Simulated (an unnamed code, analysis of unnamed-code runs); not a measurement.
## F_O in LaVO4 (I4_1/amd): charge-transition levels and formation energies

Wanted: the transition levels of a substitutional impurity in LaVO4 (I4_1/amd), from a cell of 48 host atoms with 1 O taken out and 1 F put in.

Method: place-levels on PBEsol runs: charge-transition levels and formation energies with image-charge correction and potential alignment at the atomic sites, in the unnamed code.

## (1) The starting structure

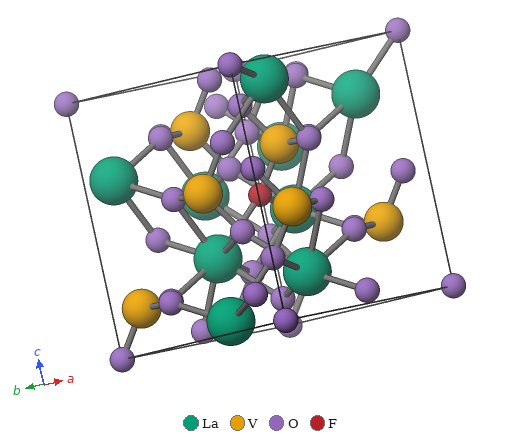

The starting structure, seen from a free direction (lanthanum teal, vanadium orange, oxygen purple, fluorine red). Bonds to atoms that aren't drawn are left out. Some periodic images of atoms are drawn too.

The cell holds 48 atoms: 8 La, 8 V, 31 O and 1 F. Cell: a = 9.865 Å, b = 9.865 Å, c = 10.510 Å, α = 57.8°, β = 57.8°, γ = 64.4°. It derives from LaVO4 (space group I4_1/amd). Nearest the centre at fractional (0.620, 0.298, 0.702): F39 at 0.00 Å, V11 at 1.71 Å, La3 at 2.46 Å, La8 at 2.53 Å, O44 at 2.64 Å, O26 at 2.87 Å, O23 at 2.87 Å, O20 at 2.89 Å.

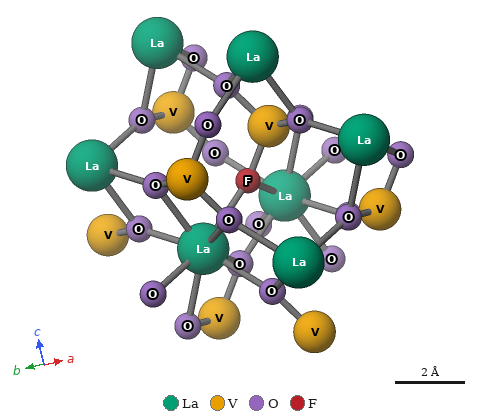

The atoms within 5 Å of the centre.

The host's dielectric constants go in as inputs: (3.93, 3.93, 4.89) for the electrons alone, (10.91, 10.91, 15.55) with the ions, from a response run on this crystal (DFPT, PBEsol) at that run's own cell.

The cell's shortest repeat is 9.9 Å.

## (2) Charge states

A transition level is the Fermi level at which two charge states cost the same, so each charge needs its own total energy, at its own relaxed structure.

Each atom starts 0.05 Å or so off its site in a random direction: a symmetric start keeps its symmetry, and would miss off-centre moves and Jahn–Teller distortions. Forces are taken at the zone centre alone. The cell holds 1 electron fewer than the neutral one, with a uniform background that keeps it neutral on the whole.

The sampling was tested on the host first: at the k-points planned (1x1x1 Gamma-centred) its energy lies -0.002 eV an atom from the dense-mesh value, under the bound of 0.02 eV set for this test; that bounds the host's error, not the defect's.

One of the inputs; charge, spin and start change from state to state.

qp1.relax_smeared/input.yaml

```yaml
crystal:
  lattice:
    - [0.0, 7.43200125, 6.48783084]
    - [7.43200125, 0.0, 6.48783084]
    - [7.43200125, 7.43200125, 0.0]
  atoms:
    - { symbol: La, position: [0.0, 0.0, 0.0] }
    - { symbol: La, position: [0.25, 0.25, 0.25] }
    - { symbol: La, position: [0.5, 0.5, 0.5] }
[... 4 atom lines left out ...]
    - { symbol: La, position: [0.875, 0.375, 0.625] }
[... 2 atom lines left out ...]
    - { symbol: V, position: [0.625, 0.125, 0.875] }
[... 1 atom line left out ...]
    - { symbol: V, position: [0.0, 0.0, 0.5] }
    - { symbol: V, position: [0.25, 0.25, 0.75] }
    - { symbol: V, position: [0.5, 0.5, 0.0] }
[... 2 atom lines left out ...]
    - { symbol: O, position: [0.25474903, 0.07726097, 0.92273903] }
[... 1 atom line left out ...]
    - { symbol: O, position: [0.75474903, 0.57726097, 0.42273903] }
[... 1 atom line left out ...]
    - { symbol: O, position: [0.37974903, 0.70226097, 0.62025097] }
    - { symbol: O, position: [0.62974903, 0.95226097, 0.87025097] }
[... 2 atom lines left out ...]
    - { symbol: O, position: [0.45226097, 0.12974903, 0.04773903] }
    - { symbol: O, position: [0.70226097, 0.37974903, 0.29773903] }
[... 2 atom lines left out ...]
    - { symbol: O, position: [0.32726097, 0.50474903, 0.99525097] }
[... 1 atom line left out ...]
    - { symbol: O, position: [0.82726097, 0.00474903, 0.49525097] }
    - { symbol: O, position: [0.24525097, 0.42273903, 0.75474903] }
[... 2 atom lines left out ...]
    - { symbol: O, position: [0.99525097, 0.17273903, 0.50474903] }
[... 2 atom lines left out ...]
    - { symbol: O, position: [0.62025097, 0.29773903, 0.70226097] }
[... 4 atom lines left out ...]
    - { symbol: O, position: [0.79773903, 0.12025097, 0.87974903] }
[... 1 atom line left out ...]
    - { symbol: O, position: [0.42273903, 0.24525097, 0.57726097] }
    - { symbol: O, position: [0.67273903, 0.49525097, 0.82726097] }
    - { symbol: O, position: [0.92273903, 0.74525097, 0.07726097] }
  supercell: [1, 1, 1]
  defects: [{ substitution: { at: 38, symbol: F } }]
total_charge: 1
basis:
  ecutwfc: 420
  xc_grid: 2
hamiltonian:
  xc: pbesol
kpoints:
  mp_grid: { grid: [1, 1, 1] }
scf:
  occupations: { method: fermi_dirac, width: 0.01 }
  max_iter: 100
output:
  forces: true
  charged_corrections:
    epsilon: [3.93, 3.93, 4.89]
    static_epsilon: [10.91, 10.91, 15.55]
relax:
  f_tol: 0.01
  max_steps: 80
  random_displacement: { amplitude: 0.05, seed: 8159 }
checkpoint:
  write: "../qp1.relax_smeared.run"
  compress: false
  write_wavefunctions: true
  write_every: 100000
```

Launch:

```console
> dft run input.yaml --threads 4 --pin off --max-ram 7536MiB --backend cpu --events-out ev --progress --plain --runs-dir out
```

The run of this state that the levels use, under PBEsol:

qp1.point/input.yaml

```yaml
crystal:
  checkpoint: "../qp1.relax_smeared.run"
  host: checkpoint
total_charge: 1
basis:
  ecutwfc: 420
  xc_grid: 2
hamiltonian:
  xc: pbesol
kpoints:
  mp_grid: { grid: [1, 1, 1] }
scf:
  occupations: { method: fermi_dirac, width: 0.01 }
  max_iter: 100
output:
  forces: true
  eigenvalues: true
  charged_corrections:
    epsilon: [3.93, 3.93, 4.89]
    static_epsilon: [10.91, 10.91, 15.55]
    defect_position: [0.620251, 0.297739, 0.702261]
  eigenstates: { localisation: true }
  populations: true
  band_densities: [{ bands: [v1, v1] }, { bands: [c1, c1] }]
  write_density: true
  write_potential: true
  volumetric_format: npy
checkpoint:
  read: "../qp1.relax_smeared.run"
  write: "../qp1.point.run"
  compress: false
  write_wavefunctions: false
  write_every: 100000
```

Relaxations under PBEsol at the zone centre alone; times on 4 threads of Arm Neoverse V2, shared host:

| charge | moment (μB) | occupations | outcome | steps | largest displacement against the far atoms (Å) | time |
| --- | --- | --- | --- | --- | --- | --- |
| 0 | 1 | fermi-dirac | converged | 7 | 0.11 | 90 s |
| +1 | 0 | fermi-dirac | converged | 9 | 0.11 | 41 s |

Single points under PBEsol at the zone centre alone; times on 4 threads of Arm Neoverse V2, shared host:

| charge | moment (μB) | occupations | outcome | time |
| --- | --- | --- | --- | --- |
| 0 | 1 | fermi-dirac | converged | 14 s |
| +1 | 0 | fermi-dirac | converged | 4 s |

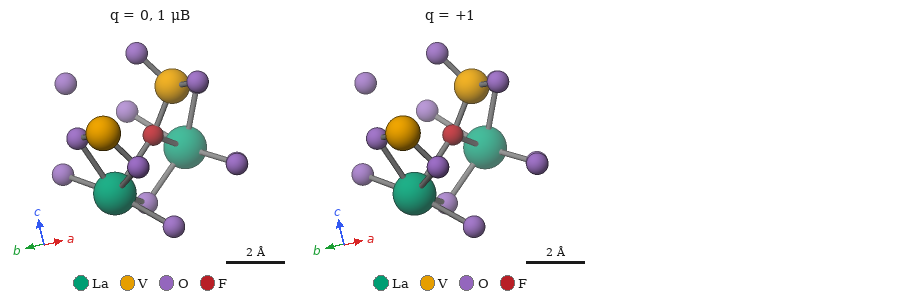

The structures near the centre after relaxation with PBEsol, by charge. Bonds to atoms that aren't drawn are left out.

Distances (Å) from F39 to the nearest atoms after relaxation with PBEsol:

| charge | moment (μB) | 1. | 2. | 3. | 4. | 5. | 6. |
| --- | --- | --- | --- | --- | --- | --- | --- |
| 0 | 1 | V 1.85 | La 2.52 | La 2.61 | O 2.67 | O 2.84 | O 2.95 |
| +1 | 0 | V 1.82 | La 2.53 | La 2.63 | O 2.67 | O 2.86 | O 2.91 |

## (3) Levels against the band edges, PBEsol

A charged cell interacts with its images and the background, and its potential has another zero than the host's. place-levels removes the first by a point-charge model, screened by the static dielectric constant since the ions have relaxed around the charge, and the second by comparing potentials at atoms far from the defect.

The host is a run of the defect-free crystal in the same cutoffs, grids and k-points, so that basis and sampling errors cancel in part in the differences. Its band edges come from a run of the primitive cell that searches the zone for them. Chemical potentials are energies per atom of O (O2 molecule) and F (F2 molecule), run with the same functional and cutoff.

levels.point.yaml

```yaml
host:
  run: host.point.run
  levels_from: { run: edges.point.run }
states: [q0_M1.point.run, qp1.point.run]
geometry_from:
  q0_M1.point.run: q0_M1.relax_smeared.run
  qp1.point.run: qp1.relax_smeared.run
  host.point.run: host.relax.run
chemical_potentials:
  O:
    energy: -558.282649
    dataset: "<sha256 of the dataset>"
  F:
    energy: -797.642924
    dataset: <sha256 of the dataset>
epsilon: [3.93, 3.93, 4.89]
static_epsilon: [10.91, 10.91, 15.55]
vertical:
  - { from: qp1.point.run, to: qp1.point_neutral.run }
```

Launch:

```console
> dft place-levels levels.point.yaml -- --threads 4 --pin off --max-ram 7536MiB
```

Numbers of over 12 decimals in the logs are rounded to 6 here.

The program printed:

```text
[... repeated set-up lines and file paths are left out, and long positions are rounded to six places ...]
(+1/0) 2.642 eV above the valence edge, 0.399 eV under the conduction edge
formation energy of charge +1: -2.373 eV with the Fermi level at the valence edge
formation energy of charge 0: +0.269 eV with the Fermi level at the valence edge
vertical +1 to 0: no energy, since no alignment is typed
  the change from vertical[0].from (qp1.point.run) to vertical[0].to (qp1.point_neutral.run): by its potential at epsilon [3.93, 3.93, 4.89] it stands at 0.608 0.077 0.923, with an rms radius of about 4.3 Å (2.6 2.4 2.4 Å across the planes of the cell's [...]
  edges by pbesol of host.levels_from (edges.point.run), its mesh sampled to repeats of 37.05 Å (the valence edge +0.040 eV and the conduction edge +0.001 eV from those of the host's own run), gap 3.042 eV; the host is sampled to repeats of 9.87 Å
  the defect's cells are sampled to repeats of 9.87 Å, like sampling
  charge +1: -90633.4895 eV with its correction of +0.260 eV, at epsilon [10.91, 10.91, 15.55], aligned at sites: +0.0711 eV, mean over 15 atomic sites at or beyond 4.93 Å from the host's site at [0.6204, 0.2978, 0.7022] by the defect at [0.6203, 0.2977, [...]
  charge 0: +0.000 eV for its dipole among its images, +0.046 omitted
  of states[1] (qp1.point.run): it parts from the run at its places by a charge that spreads by about 2.6 Å along one vector (1.4 Å or more is wide), by its potential at epsilon [3.93, 3.93, 4.89], taken for that of held ions (one typed too small widens it), [...]
  of states[0] (q0_M1.point.run): its only k-point is the zone centre, where a defect's energies can be off by tenths of an eV or more: see "From the zone centre to a mesh" in the quickstart; [...]
  of vertical[0].from (qp1.point.run): its only k-point is the zone centre, where a defect's energies can be off by tenths of an eV or more: see "From the zone centre to a mesh" in the quickstart; [...]
  of vertical[0].to (qp1.point_neutral.run): its only k-point is the zone centre, where a defect's energies can be off by tenths of an eV or more: see "From the zone centre to a mesh" in the quickstart; [...]
```

The job ended after 0.17 s (4 threads of Arm Neoverse V2, shared host).

Levels between the charges placed, in eV above the valence top:

|  | gap (eV) | (+1/0) |
| --- | --- | --- |
| PBEsol | 3.04 | 2.64 |

Corrections by state:

| charge | moment (μB) | image terms and alignment (eV) | band filling (eV) | ε used | over the lowest of its charge, as the program ranks them, band filling apart (eV) |
| --- | --- | --- | --- | --- | --- |
| +1 | 0.0 | 0.260 | - | principal values (10.91, 10.91, 15.55) | 0.000 |
| 0 | 1.0 | 0.000 | - | - | 0.000 |

The charged structures listed were also run neutral, and place-levels reads from each pair, by the potential or the spins, how wide the charge is by which they differ; that can be the carrier of either run.

| charge | rms radius (Å) | spread where it is widest against the cell (Å) | wide from (Å) | reading |
| --- | --- | --- | --- | --- |
| +1 | 4.3 | 2.57 | 1.41 | wide |

The neutral runs of these pairs need not share the spin of the lowest neutral state, and very wide values only mean spread over the cell.

From the program's caveats on the states, each cut to its opening words:

- charge +1: it parts from the run at its places by a charge that spreads by about 2.6 Å along one vector (1.4 Å or more is wide), by its potential at epsilon [3.93, 3.93, [...]
- charge +1, 0 (1 μB): its only k-point is the zone centre, where a defect's energies can be off by tenths of an eV or more
- charge +1: the far atoms show a dipole or second moment of the defect's charge, for which the correction takes or leaves out 0.074 eV: further moments aren't read, and [...]
- charge +1: its displacements don't fall off away from the defect: farther atoms stand 0.01 Å off the host's places
- charge 0 (1 μB): its displacements don't fall off away from the defect: farther atoms stand 0.011 Å off the host's places
- charge 0 (1 μB): flagged: stability check not made

Chemical potentials of the elements' reference phases, run alike. Formation energies (elemental references), with the Fermi level at the valence top and at the conduction bottom (gap 3.04 eV):

| charge | at valence top (eV) | at conduction bottom (eV) | correction included (eV) |
| --- | --- | --- | --- |
| +1 | -2.37 | 0.67 | 0.26 |
| 0 | 0.27 | 0.27 | 0.00 |

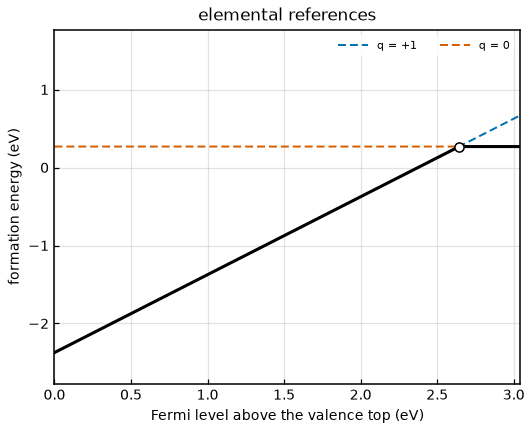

Formation energy against Fermi level; the thick line follows the lowest charge state and circles mark the transition levels.

## (4) Outcome

- gap of the host: 3.04 eV (PBEsol)
- level (plus 1/0): 2.64 eV above the valence top
- lowest of the charges placed, just above the valence top (0.02 eV): +1
- lowest of the charges placed, just below the conduction bottom (0.02 eV): 0
- lowest formation energy at mid-gap of the charges run, elemental references: -0.85 eV

What this shows: Of the charges placed (0 and +1), the lowest changes at 2.64 eV (+1/0) above the valence top, in a gap of 3.04 eV. Charges above +1 and below 0 were not placed, so these runs say nothing of levels that involve them. States placed: +1 at 0 μB; 0 at 1 μB. Other spin states or structures, where not listed, weren't placed. F is taken at its element; compounds, which aren't counted here, bound the chemical potentials and would shift these formation energies. What this leaves open: sampling at the zone centre alone can move energies of charged and open-shell states by tenths of an eV or more in cells of this size; PBEsol makes the gap too small and tends to spread out bound carriers; where a gas molecule sets a chemical potential or the host's formation energy, its binding is uncorrected; spin–orbit coupling, which can matter with heavy atoms, is left out.

[Logs are printed without paths, hosts, clocks, repeated set-up lines and the standing remarks that a program may print on its own settings, such as how far it seeks lower states.]

[Hosts, paths, dates, database ids (printed as entryN), source tags and the programs' standing remarks are cut or masked in the printed files.]

[Where a table of states has a column of steps, it counts the stored structures, which are thinned; the runs took as many ionic steps or more.]

[A defect's name tells the site on which it was built; relaxed atoms can leave that site.]

[For some hosts the program warned that the k-mesh of the response run may be too coarse for force constants and the static dielectric constant; such warnings are not shown here.]
